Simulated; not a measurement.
**CoGe+ (singlet): PBE, BLYP, r2SCAN, B97M-V, PBE0, B3LYP, wB97M-V, B2PLYP over vertical gaps between states, def2-QZVPP**

How well do these functionals follow the top wave-function level for CoGe+ (singlet) over vertical gaps between states?

Method: def2-QZVPP, all electrons in the functionals, frozen cores in the correlation of double hybrids and RPA; program: unnamed code, Gaussian basis.

To be run: PBE, BLYP, r2SCAN, B97M-V, PBE0, B3LYP, wB97M-V, B2PLYP, at charge 1, singlet; charge 1, triplet.

4 further runs of the same task are left out: 4 set aside as unsound or not needed.

## (1) The geometry

The geometry is a PBE0/def2-TZVP stationary point (not a proven minimum). No spin-orbit coupling is included. The filled d shell of Ge may be among the frozen orbitals whatever the setting's name suggests.

2 atoms, charge 1, spin multiplicity 1.

Atoms are counted from 1 here; the program's logs count them from 0.

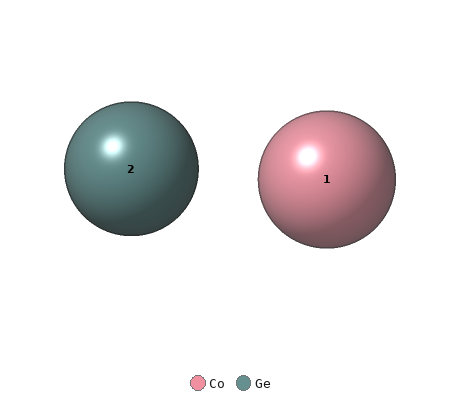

The geometry (cobalt pink, germanium teal); atoms are numbered from 1 in the order of the file.

No dispersion term is added; B97M-V, wB97M-V hold VV10 nonlocal correlation. B3LYP takes the VWN-RPA correlation.

The geometry shown and the zero of energy belong to the point charge 1, singlet. The yardstick, RCCSD(T), and other wave-function levels (R restricted, U unrestricted, valence and pair active spaces) come from earlier runs.

## (2) PBE, charge 1, singlet

The input, in.yaml:

```yaml
crystal:
  periodic: [false, false, false]
  atoms:
    - {symbol: Co, position_ang: [0.000000, 0.000000, 0.000000]}
    - {symbol: Ge, position_ang: [0.000000, 0.000000, 2.101400]}
basis:
  gaussian: {orbitals: "def2-QZVPP.json"}
total_charge: 1
magnetization: {spin_polarized: true, initial_magnetization: 0}
hamiltonian: {xc: {name: PBE}}
output: {orbitals: {seedname: orbitals}}
```

The run is started by

```
> dft run in.yaml --threads 2 --pin off --events-out ev --progress --plain --max-ram 16896MiB --backend cuda --devices 0, --max-vram 18GiB
```

Output:

```text
Functional definition: PBE
  name "PBE"
  cite "Perdew, Burke & Ernzerhof, Phys. Rev. Lett. 77, 3865 (1996) doi:10.1103/PhysRevLett.77.3865"
  parent pbe
  parameter kappa = 0.804
  parameter beta = 0.06672455060314922
  exchange = pbe_x(kappa = kappa, mu = beta*pi^2/3)
  correlation = pbe_c(beta = beta)
1037 factors; their error is unknown
mean field evaluation 1: about -94004.8671 eV, gradient 2.3e2 eV
mean field evaluation 2: about -92796.5064 eV, gradient 6.7e2 eV
mean field evaluation 4: about -93977.4894 eV, gradient 2.4e2 eV
mean field evaluation 8: about -94123.5945 eV, gradient 6.8e-1 eV
mean field evaluation 16: about -94123.7116 eV, gradient 3.0e0 eV
mean field evaluation 32: about -94124.2753 eV, gradient 8.1e-2 eV
mean field evaluation 64: about -94040.6273 eV, gradient 1.5e2 eV
mean field evaluation 96: about -94116.7448 eV, gradient 5.5e1 eV
mean field evaluation 128: about -94079.8341 eV, gradient 9.4e1 eV
mean field evaluation 160: about -94123.1134 eV, gradient 2.3e1 eV
mean field evaluation 192: about -94124.2757 eV, gradient 1.0e-4 eV
mean field evaluation 224: about -94124.2753 eV, gradient 8.8e-2 eV
mean field evaluation 256: about -94121.8890 eV, gradient 3.8e0 eV
mean field evaluation 288: about -94121.0830 eV, gradient 1.6e1 eV
mean field evaluation 320: about -94122.7474 eV, gradient 1.6e0 eV
mean field evaluation 352: about -94124.2279 eV, gradient 2.5e0 eV
mean field -94124.27567932 eV, -3459.0033314895 hartree, gradient 1.7e-6 eV, S^2 1.188539; 22 other end points of the search recorded, 0 dependent functions left out
reference -94124.27572029 eV, -3459.0033329950 hartree; 29, 29 occupied and 160, 160 virtual orbitals, 1037 factors
Total energy: -94124.27572029 eV, -3459.0033329950 hartree
```

It took 32 s on 1 × H100 (card shared with other runs) with 2 threads of AMD EPYC 7R13, shared host; peak host memory 0.93 GiB.

From the report: ⟨S²⟩ of the determinant 1.189 (pure singlet: 0.00). The determinant of PBE (⟨S²⟩ 1.19) is far from a pure spin state, so its energy mixes those of several spin states; that is harmless only where they are near-degenerate.

## (3) PBE, charge 1, triplet

Changes to in.yaml since step 2:

```diff
@@ -8,3 +8,3 @@
 total_charge: 1
-magnetization: {spin_polarized: true, initial_magnetization: 0}
+magnetization: {spin_polarized: true, initial_magnetization: 2}
 hamiltonian: {xc: {name: PBE}}
```

Launched as before.

Output (excerpt; [...] marks lines left out):

```text
Functional definition: PBE
  name "PBE"
  cite "Perdew, Burke & Ernzerhof, Phys. Rev. Lett. 77, 3865 (1996) doi:10.1103/PhysRevLett.77.3865"
  parent pbe
[...]
1037 factors; their error is unknown
[...]
mean field -94124.60697773 eV, -3459.0155064815 hartree, gradient 2.0e-5 eV, S^2 2.093749; 11 other end points of the search recorded, 0 dependent functions left out
reference -94124.60701681 eV, -3459.0155079177 hartree; 30, 28 occupied and 159, 161 virtual orbitals, 1037 factors
Total energy: -94124.60701681 eV, -3459.0155079177 hartree
```

Wall time 7 s (1 × H100 (card shared with other runs) with 2 threads of AMD EPYC 7R13, shared host); peak host memory 0.87 GiB.

From the report: ⟨S²⟩ of the determinant 2.094 (pure triplet: 2.00).

From charge 1, singlet: -0.331 eV.

## (4) BLYP, charge 1, singlet

Changes to in.yaml since step 3:

```diff
@@ -8,4 +8,3 @@
 total_charge: 1
-magnetization: {spin_polarized: true, initial_magnetization: 2}
-hamiltonian: {xc: {name: PBE}}
-output: {orbitals: {seedname: orbitals}}
+magnetization: {spin_polarized: true, initial_magnetization: 0}
+hamiltonian: {xc: {name: BLYP}}
```

Same command.

Output (excerpt; [...] marks lines left out):

```text
Functional definition: BLYP
  name "BLYP"
  cite "Becke, Phys. Rev. A 38, 3098 (1988) doi:10.1103/PhysRevA.38.3098"
  cite "Lee, Yang & Parr, Phys. Rev. B 37, 785 (1988) doi:10.1103/PhysRevB.37.785"
[...]
1037 factors; their error is unknown
[...]
mean field -94143.39486458 eV, -3459.7059485883 hartree, gradient 2.8e-6 eV, S^2 1.118120; 22 other end points of the search recorded, 0 dependent functions left out
reference -94143.39512410 eV, -3459.7059581255 hartree; 29, 29 occupied and 160, 160 virtual orbitals, 1037 factors
Total energy: -94143.39512410 eV, -3459.7059581255 hartree
```

Run time: 19 s. Hardware: 1 × H100 (card shared with other runs) with 2 threads of AMD EPYC 7R13, shared host; peak host memory 0.88 GiB.

From the report: ⟨S²⟩ of the determinant 1.118 (pure singlet: 0.00). The determinant of BLYP (⟨S²⟩ 1.12) is far from a pure spin state, so its energy mixes those of several spin states; that is harmless only where they are near-degenerate.

## (5) BLYP, charge 1, triplet

Changes to in.yaml since step 4:

```diff
@@ -8,3 +8,3 @@
 total_charge: 1
-magnetization: {spin_polarized: true, initial_magnetization: 0}
+magnetization: {spin_polarized: true, initial_magnetization: 2}
 hamiltonian: {xc: {name: BLYP}}
```

Launched as before.

Output (excerpt; [...] marks lines left out):

```text
Functional definition: BLYP
  name "BLYP"
  cite "Becke, Phys. Rev. A 38, 3098 (1988) doi:10.1103/PhysRevA.38.3098"
  cite "Lee, Yang & Parr, Phys. Rev. B 37, 785 (1988) doi:10.1103/PhysRevB.37.785"
[...]
1037 factors; their error is unknown
[...]
mean field -94143.71135902 eV, -3459.7175795447 hartree, gradient 1.4e-5 eV, S^2 2.084021; 12 other end points of the search recorded, 0 dependent functions left out
reference -94143.71161759 eV, -3459.7175890468 hartree; 30, 28 occupied and 159, 161 virtual orbitals, 1037 factors
Total energy: -94143.71161759 eV, -3459.7175890468 hartree
```

Run time: 10 s. Hardware: 1 × H100 (card shared with other runs) with 2 threads of AMD EPYC 7R13, shared host; peak host memory 0.88 GiB.

From the report: ⟨S²⟩ of the determinant 2.084 (pure triplet: 2.00).

From charge 1, singlet: -0.316 eV.

## (6) r2SCAN, charge 1, singlet

Changes to in.yaml since step 5:

```diff
@@ -8,3 +8,3 @@
 total_charge: 1
-magnetization: {spin_polarized: true, initial_magnetization: 2}
-hamiltonian: {xc: {name: BLYP}}
+magnetization: {spin_polarized: true, initial_magnetization: 0}
+hamiltonian: {xc: {name: r2SCAN}}
```

The command is unchanged.

Output (excerpt; [...] marks lines left out):

```text
Functional definition: r2SCAN
  name "r2SCAN"
  cite "Furness, Kaplan, Ning, Perdew & Sun, J. Phys. Chem. Lett. 11, 8208 (2020) doi:10.1021/acs.jpclett.0c02405"
  cite "Furness, Kaplan, Ning, Perdew & Sun, J. Phys. Chem. Lett. 11, 9248 (2020) doi:10.1021/acs.jpclett.0c03077"
  parent r2scan
[...]
1037 factors; their error is unknown
[...]
mean field -94137.88082807 eV, -3459.5033114842 hartree, gradient 2.7e-6 eV, S^2 1.549495; 15 other end points of the search recorded, 0 dependent functions left out
reference -94137.88084487 eV, -3459.5033121015 hartree; 29, 29 occupied and 160, 160 virtual orbitals, 1037 factors
Total energy: -94137.88084487 eV, -3459.5033121015 hartree
```

Wall time 15 s (1 × H100 (card shared with other runs) with 2 threads of AMD EPYC 7R13, shared host); peak host memory 0.91 GiB.

From the report: ⟨S²⟩ of the determinant 1.549 (pure singlet: 0.00). The determinant of r2SCAN (⟨S²⟩ 1.55) is far from a pure spin state, so its energy mixes those of several spin states; that is harmless only where they are near-degenerate.

## (7) r2SCAN, charge 1, triplet

Changes to in.yaml since step 6:

```diff
@@ -8,3 +8,3 @@
 total_charge: 1
-magnetization: {spin_polarized: true, initial_magnetization: 0}
+magnetization: {spin_polarized: true, initial_magnetization: 2}
 hamiltonian: {xc: {name: r2SCAN}}
```

Same command.

Output (excerpt; [...] marks lines left out):

```text
Functional definition: r2SCAN
  name "r2SCAN"
  cite "Furness, Kaplan, Ning, Perdew & Sun, J. Phys. Chem. Lett. 11, 8208 (2020) doi:10.1021/acs.jpclett.0c02405"
  cite "Furness, Kaplan, Ning, Perdew & Sun, J. Phys. Chem. Lett. 11, 9248 (2020) doi:10.1021/acs.jpclett.0c03077"
  parent r2scan
[...]
1037 factors; their error is unknown
[...]
mean field -94138.20900507 eV, -3459.5153717666 hartree, gradient 9.6e-6 eV, S^2 2.140344; 8 other end points of the search recorded, 0 dependent functions left out
reference -94138.20902151 eV, -3459.5153723705 hartree; 30, 28 occupied and 159, 161 virtual orbitals, 1037 factors
Total energy: -94138.20902151 eV, -3459.5153723705 hartree
```

It took 7 s on 1 × H100 (card shared with other runs) with 2 threads of AMD EPYC 7R13, shared host; peak host memory 0.89 GiB.

From the report: ⟨S²⟩ of the determinant 2.140 (pure triplet: 2.00).

From charge 1, singlet: -0.328 eV.

## (8) B97M-V, charge 1, singlet

Changes to in.yaml since step 7:

```diff
@@ -8,3 +8,3 @@
 total_charge: 1
-magnetization: {spin_polarized: true, initial_magnetization: 2}
-hamiltonian: {xc: {name: r2SCAN}}
+magnetization: {spin_polarized: true, initial_magnetization: 0}
+hamiltonian: {xc: {name: B97M-V}}
```

The command is unchanged.

Output (excerpt; [...] marks lines left out):

```text
Functional definition: B97M-V
  name "B97M-V"
  cite "Mardirossian & Head-Gordon, J. Chem. Phys. 142, 074111 (2015) doi:10.1063/1.4907719"
  cite "Becke, J. Chem. Phys. 107, 8554 (1997) doi:10.1063/1.475007"
  cite "Vydrov & Van Voorhis, J. Chem. Phys. 133, 244103 (2010) doi:10.1063/1.3521275"
  # Of w^i u^j: cxij and so on, Table III.
[...]
  gx(w, u) = cx00 + cx01*u + cx02*u^2 + (cx10 + cx11*u)*w
  gss(w, u) = css00 + css02*u^2 + css10*w + (css32*w^3 + css42*w^4)*u^2
  gos(w, u) = cos00 + cos01*u + cos03*u^3 + cos10*w + cos32*w^3*u^2
[...]
      + integral(e_c_pw_mod_opposite_spin*gos(b97_w_opposite, b97_u_opposite)) + vv10(b, c)
1037 factors; their error is unknown
[...]
mean field -94119.44260046 eV, -3458.8257191174 hartree, gradient 6.3e-6 eV, S^2 1.553217; 18 other end points of the search recorded, 0 dependent functions left out
reference -94119.44266081 eV, -3458.8257213351 hartree; 29, 29 occupied and 160, 160 virtual orbitals, 1037 factors
Total energy: -94119.44266081 eV, -3458.8257213351 hartree
```

Run time: 53 s. Hardware: 1 × H100 (card shared with other runs) with 2 threads of AMD EPYC 7R13, shared host; peak host memory 1 GiB.

From the report: ⟨S²⟩ of the determinant 1.553 (pure singlet: 0.00). The determinant of B97M-V (⟨S²⟩ 1.55) is far from a pure spin state, so its energy mixes those of several spin states; that is harmless only where they are near-degenerate.

## (9) B97M-V, charge 1, triplet

Changes to in.yaml since step 8:

```diff
@@ -8,3 +8,3 @@
 total_charge: 1
-magnetization: {spin_polarized: true, initial_magnetization: 0}
+magnetization: {spin_polarized: true, initial_magnetization: 2}
 hamiltonian: {xc: {name: B97M-V}}
```

Same command.

Output (excerpt; [...] marks lines left out):

```text
Functional definition: B97M-V
  name "B97M-V"
  cite "Mardirossian & Head-Gordon, J. Chem. Phys. 142, 074111 (2015) doi:10.1063/1.4907719"
  cite "Becke, J. Chem. Phys. 107, 8554 (1997) doi:10.1063/1.475007"
  cite "Vydrov & Van Voorhis, J. Chem. Phys. 133, 244103 (2010) doi:10.1063/1.3521275"
  # Of w^i u^j: cxij and so on, Table III.
[...]
  gx(w, u) = cx00 + cx01*u + cx02*u^2 + (cx10 + cx11*u)*w
  gss(w, u) = css00 + css02*u^2 + css10*w + (css32*w^3 + css42*w^4)*u^2
  gos(w, u) = cos00 + cos01*u + cos03*u^3 + cos10*w + cos32*w^3*u^2
[...]
      + integral(e_c_pw_mod_opposite_spin*gos(b97_w_opposite, b97_u_opposite)) + vv10(b, c)
1037 factors; their error is unknown
[...]
mean field -94119.92557196 eV, -3458.8434679925 hartree, gradient 6.3e-6 eV, S^2 2.137209; 6 other end points of the search recorded, 0 dependent functions left out
reference -94119.92562862 eV, -3458.8434700747 hartree; 30, 28 occupied and 159, 161 virtual orbitals, 1037 factors
Total energy: -94119.92562862 eV, -3458.8434700747 hartree
```

Wall time 6 s (1 × H100 (card shared with other runs) with 2 threads of AMD EPYC 7R13, shared host); peak host memory 0.96 GiB.

From the report: ⟨S²⟩ of the determinant 2.137 (pure triplet: 2.00).

From charge 1, singlet: -0.483 eV.

## (10) PBE0, charge 1, singlet

Changes to in.yaml since step 9:

```diff
@@ -8,3 +8,4 @@
 total_charge: 1
-magnetization: {spin_polarized: true, initial_magnetization: 2}
-hamiltonian: {xc: {name: B97M-V}}
+magnetization: {spin_polarized: true, initial_magnetization: 0}
+hamiltonian: {xc: {name: PBE0}}
+output: {orbitals: {seedname: orbitals}}
```

The command is unchanged.

Output (excerpt; [...] marks lines left out):

```text
Functional definition: PBE0
  name "PBE0"
  cite "Adamo & Barone, J. Chem. Phys. 110, 6158 (1999) doi:10.1063/1.478522"
  cite "Perdew, Burke & Ernzerhof, Phys. Rev. Lett. 77, 3865 (1996) doi:10.1103/PhysRevLett.77.3865"
  parent pbe
[...]
1203 factors; their error is unknown
[...]
mean field -94124.85991600 eV, -3459.0248017916 hartree, gradient 8.2e-6 eV, S^2 1.739706; 12 other end points of the search recorded, 0 dependent functions left out
reference -94124.85994785 eV, -3459.0248029621 hartree; 29, 29 occupied and 160, 160 virtual orbitals, 1203 factors
Total energy: -94124.85994785 eV, -3459.0248029621 hartree
```

Wall time 37 s (1 × H100 (card shared with other runs) with 2 threads of AMD EPYC 7R13, shared host); peak host memory 0.88 GiB.

From the report: ⟨S²⟩ of the determinant 1.740 (pure singlet: 0.00). The determinant of PBE0 (⟨S²⟩ 1.74) is far from a pure spin state, so its energy mixes those of several spin states; that is harmless only where they are near-degenerate.

## (11) PBE0, charge 1, triplet

Changes to in.yaml since step 10:

```diff
@@ -8,3 +8,3 @@
 total_charge: 1
-magnetization: {spin_polarized: true, initial_magnetization: 0}
+magnetization: {spin_polarized: true, initial_magnetization: 2}
 hamiltonian: {xc: {name: PBE0}}
```

Launched as before.

Output:

```text
Functional definition: PBE0
  name "PBE0"
  cite "Adamo & Barone, J. Chem. Phys. 110, 6158 (1999) doi:10.1063/1.478522"
  cite "Perdew, Burke & Ernzerhof, Phys. Rev. Lett. 77, 3865 (1996) doi:10.1103/PhysRevLett.77.3865"
  parent pbe
  parameter a = 0.25
  parameter kappa = 0.804
  parameter beta = 0.06672455060314922
  exchange = (1 - a)*pbe_x(kappa = kappa, mu = beta*pi^2/3) + a*exact_x
  correlation = pbe_c(beta = beta)
1203 factors; their error is unknown
mean field evaluation 1: about -94017.3628 eV, gradient 2.1e2 eV
mean field evaluation 2: about -93173.8719 eV, gradient 4.7e2 eV
mean field evaluation 4: about -93820.5232 eV, gradient 2.7e2 eV
mean field evaluation 8: about -94112.6200 eV, gradient 4.3e1 eV
mean field evaluation 16: about -94124.6661 eV, gradient 6.4e0 eV
mean field evaluation 32: about -94125.1742 eV, gradient 1.6e-1 eV
mean field -94125.17857532 eV, -3459.0365123056 hartree, gradient 7.2e-6 eV, S^2 2.111993; 2 other end points of the search recorded, 0 dependent functions left out
reference -94125.17860456 eV, -3459.0365133800 hartree; 30, 28 occupied and 159, 161 virtual orbitals, 1203 factors
Total energy: -94125.17860456 eV, -3459.0365133800 hartree
```

Run time: 3 s. Hardware: 1 × H100 (card shared with other runs) with 2 threads of AMD EPYC 7R13, shared host; peak host memory 0.88 GiB.

From the report: ⟨S²⟩ of the determinant 2.112 (pure triplet: 2.00).

From charge 1, singlet: -0.319 eV.

## (12) B3LYP, charge 1, singlet

Changes to in.yaml since step 11:

```diff
@@ -8,4 +8,3 @@
 total_charge: 1
-magnetization: {spin_polarized: true, initial_magnetization: 2}
-hamiltonian: {xc: {name: PBE0}}
-output: {orbitals: {seedname: orbitals}}
+magnetization: {spin_polarized: true, initial_magnetization: 0}
+hamiltonian: {xc: {name: B3LYP}}
```

Launched as before.

Output (excerpt; [...] marks lines left out):

```text
Functional definition: B3LYP
  name "B3LYP"
  cite "Stephens, Devlin, Chabalowski & Frisch, J. Phys. Chem. 98, 11623 (1994) doi:10.1021/j100096a001"
  cite "Becke, Phys. Rev. A 38, 3098 (1988) doi:10.1103/PhysRevA.38.3098"
  cite "Lee, Yang & Parr, Phys. Rev. B 37, 785 (1988) doi:10.1103/PhysRevB.37.785"
  cite "Vosko, Wilk & Nusair, Can. J. Phys. 58, 1200 (1980) doi:10.1139/p80-159"
[...]
1176 factors; their error is unknown
[...]
mean field -94140.81949884 eV, -3459.6113056431 hartree, gradient 4.9e-6 eV, S^2 1.528569; 17 other end points of the search recorded, 0 dependent functions left out
reference -94140.81969641 eV, -3459.6113129038 hartree; 29, 29 occupied and 160, 160 virtual orbitals, 1176 factors
Total energy: -94140.81969641 eV, -3459.6113129038 hartree
```

Run time: 39 s. Hardware: 1 × H100 (card shared with other runs) with 2 threads of AMD EPYC 7R13, shared host; peak host memory 0.9 GiB.

From the report: ⟨S²⟩ of the determinant 1.529 (pure singlet: 0.00). The determinant of B3LYP (⟨S²⟩ 1.53) is far from a pure spin state, so its energy mixes those of several spin states; that is harmless only where they are near-degenerate.

## (13) B3LYP, charge 1, triplet

Changes to in.yaml since step 12:

```diff
@@ -8,3 +8,3 @@
 total_charge: 1
-magnetization: {spin_polarized: true, initial_magnetization: 0}
+magnetization: {spin_polarized: true, initial_magnetization: 2}
 hamiltonian: {xc: {name: B3LYP}}
```

Launched as before.

Output (excerpt; [...] marks lines left out):

```text
Functional definition: B3LYP
  name "B3LYP"
  cite "Stephens, Devlin, Chabalowski & Frisch, J. Phys. Chem. 98, 11623 (1994) doi:10.1021/j100096a001"
  cite "Becke, Phys. Rev. A 38, 3098 (1988) doi:10.1103/PhysRevA.38.3098"
  cite "Lee, Yang & Parr, Phys. Rev. B 37, 785 (1988) doi:10.1103/PhysRevB.37.785"
  cite "Vosko, Wilk & Nusair, Can. J. Phys. 58, 1200 (1980) doi:10.1139/p80-159"
[...]
1176 factors; their error is unknown
[...]
mean field -94141.20627088 eV, -3459.6255192535 hartree, gradient 9.4e-6 eV, S^2 2.097825; 2 other end points of the search recorded, 0 dependent functions left out
reference -94141.20646707 eV, -3459.6255264632 hartree; 30, 28 occupied and 159, 161 virtual orbitals, 1176 factors
Total energy: -94141.20646707 eV, -3459.6255264632 hartree
```

It took 2.6 s on 1 × H100 (card shared with other runs) with 2 threads of AMD EPYC 7R13, shared host; peak host memory 0.88 GiB.

From the report: ⟨S²⟩ of the determinant 2.098 (pure triplet: 2.00).

From charge 1, singlet: -0.387 eV.

## (14) wB97M-V, charge 1, singlet

Changes to in.yaml since step 13:

```diff
@@ -8,3 +8,4 @@
 total_charge: 1
-magnetization: {spin_polarized: true, initial_magnetization: 2}
-hamiltonian: {xc: {name: B3LYP}}
+magnetization: {spin_polarized: true, initial_magnetization: 0}
+hamiltonian: {xc: {name: wB97M-V}}
+output: {orbitals: {seedname: orbitals}}
```

Launched as before.

Output (excerpt; [...] marks lines left out):

```text
Functional definition: wB97M-V
  name "wB97M-V"
  cite "Mardirossian & Head-Gordon, J. Chem. Phys. 144, 214110 (2016) doi:10.1063/1.4952647"
  cite "Becke, J. Chem. Phys. 107, 8554 (1997) doi:10.1063/1.475007"
  cite "Vydrov & Van Voorhis, J. Chem. Phys. 133, 244103 (2010) doi:10.1063/1.3521275"
  # Of w^i u^j: cxij and so on, Table III.
[...]
  gx(w, u) = 1 - cx + cx01*u + cx10*w
  gss(w, u) = css00 + css04*u^4 + css10*w + css20*w^2 + css43*w^4*u^3
  gos(w, u) = cos00 + cos10*w + (cos20 + cos21*u)*w^2 + (cos60 + cos61*u)*w^6
[...]
      + integral(e_c_pw_mod_opposite_spin*gos(b97_w_opposite, b97_u_opposite)) + vv10(b, c)
1133 factors; their error is unknown
168 factors; integrals over basis functions are off by at most 1.1e-4 eV
[...]
mean field -94132.66017302 eV, -3459.3114559499 hartree, gradient 2.5e-6 eV, S^2 1.010318; 6 other end points of the search recorded, 0 dependent functions left out
reference -94132.66021828 eV, -3459.3114576131 hartree; 29, 29 occupied and 160, 160 virtual orbitals, 1133 factors
Total energy: -94132.66021828 eV, -3459.3114576131 hartree
```

Wall time 11 s (1 × H100 (card shared with other runs) with 2 threads of AMD EPYC 7R13, shared host); peak host memory 0.98 GiB.

From the report: ⟨S²⟩ of the determinant 1.010 (pure singlet: 0.00). The determinant of wB97M-V (⟨S²⟩ 1.01) is far from a pure spin state, so its energy mixes those of several spin states; that is harmless only where they are near-degenerate.

(Part 1 of 2 ends here.)
